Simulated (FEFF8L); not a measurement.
# EXAFS of Sr₃V₂O₈ at the Sr K edge at several temperatures

Sr₃V₂O₈ (space group R3̄m, No. 166), with a = 5.621 Å and c = 20.100 Å. The EXAFS of one Sr site was computed with FEFF from the structure: scattering paths within 5.5 Å, amplitude factor 1. Left: the oscillations, weighted by k². Right: the size of their Fourier transform over k from 3 to 14.5 1/Å. The nearest neighbours are one O at 2.46 Å, three O at 2.66 Å, six O at 2.88 Å and three V at 3.45 Å.

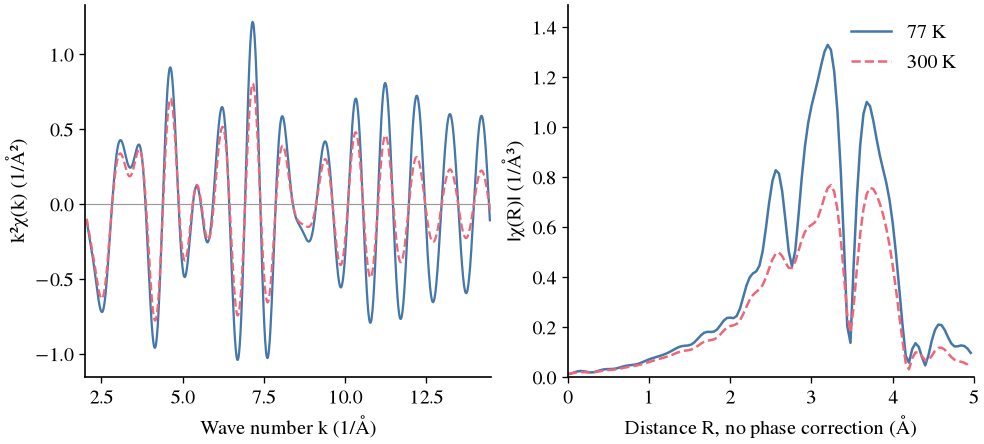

From 77 to 300 K the oscillations between 8 and 12 1/Å shrink to 63 % of their size, and the transform's peak at 3.20 Å, the highest at 77 K, to 58 %. The thermal motion of the atoms smears the distances, which damps the signal more the larger k is. Its size comes from a correlated Debye model with an assumed Debye temperature of 440 K, not from measured or computed vibrations. One Debye temperature serves for all pairs, so stiff bonds are damped too much and soft ones too little. The atoms keep the same mean places at all temperatures: expansion and changes of structure are left out.

Wall times of the underlying runs (FEFF8L, Sr3V2O8, core hole full), all on 1 thread of Arm Neoverse N1, shared host:

| run | wall time |
| --- | --- |
| EXAFS paths | 41 s |
| EXAFS from stored paths | 0.15 s |

Each time is that of one step. Some steps read the files of earlier runs, which need not all be listed here.
